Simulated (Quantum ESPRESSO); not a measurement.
# GaSe bilayer: X-ray emission and the states behind it

GaSe bilayer, a = 3.742 Å in the plane. Computed with PBE in Quantum ESPRESSO (a plane-wave cutoff of 544 eV and 12 × 12 × 1 k-points). Each emission line was made from the density of states around the emitting atom, broadened by 0.8 eV (Gaussian, full width), by the core hole's lifetime and by 0.03 eV more for each eV of depth, for the lifetime of the hole that is left in the band, without transition matrix elements; energies count from the valence-band top, not from the core level.

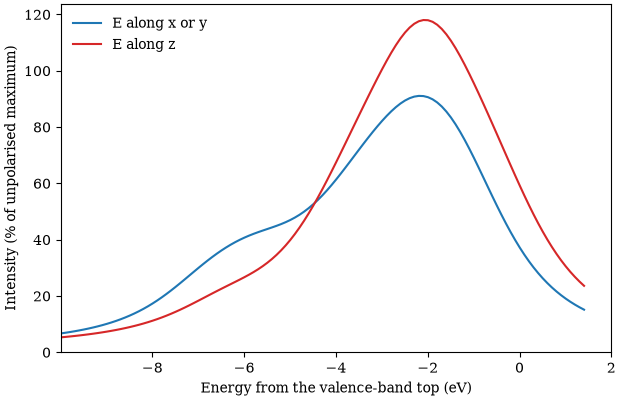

Peaks of over 60 % of a curve's maximum lie at −2.2 eV with E along x or y; −2.1 eV with E along z. The Se K-beta valence line shows p states of Se, and light polarised along an axis picks the p orbitals that point along it. The difference between the curves is the anisotropy of these orbitals in the crystal.

Measured cost of this study's runs, whether or not they are used above (PBE, GaSe, 8 atoms, k-mesh 12×12×1, cutoff 544.2 eV), all on 8 MPI ranks of Arm Neoverse N1, shared host:

| program | run | wall time |
| --- | --- | --- |
| Quantum ESPRESSO's pw.x | SCF | 2.6 min |
| Quantum ESPRESSO's projwfc.x | projections | 2.5 s |

Each time is that of one step. Some steps read the files of earlier runs, which need not all be listed here.

[This study's Quantum ESPRESSO runs used version 7.5.]
